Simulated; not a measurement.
# AgRhO₂: electron bands

AgRhO₂ (space group R3̄m, No. 166); a = 3.024 Å and c = 18.342 Å. The bands below were taken from an LDA calculation by the program (a plane-wave cutoff of 420 eV and 15 × 15 × 15 k-points). Dots are the computed points. Zero is the top of the valence band.

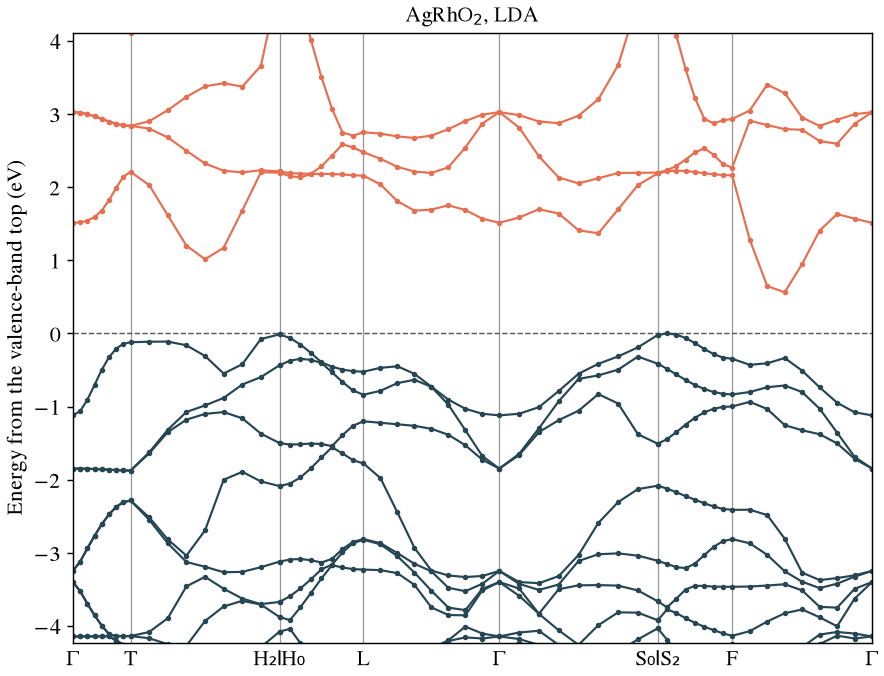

**Where on the path is the highest filled state?** Between S₂ and F (about 13 % of the way from S₂).

**Where is the bottom of the conduction band?** Between F and Γ (about 38 % of the way from F).

**Is the gap on this path direct, and how large is it?** Indirect, 0.56 eV; the smallest vertical gap is 0.90 eV.

Gaps from LDA tend to fall short of measured ones, often by a third or more. The run leaves out spin–orbit coupling, which splits some of these bands by up to a few tenths of an eV. The structure is taken as given: this run doesn't tell whether it is the form that the compound takes at room conditions.

Run times and hardware (LDA, AgRhO2, 4 atoms, k-mesh 15×15×15, cutoff 420 eV), all on 2 threads of Intel Xeon Platinum 8375C at 2.90GHz (Ice Lake), shared host:

| run | dense mesh | wall time |
| --- | --- | --- |
| cell relaxation | – | 51 s |
| SCF, dense-mesh levels and bands, from a saved state | 18×18×18 | 19 s |
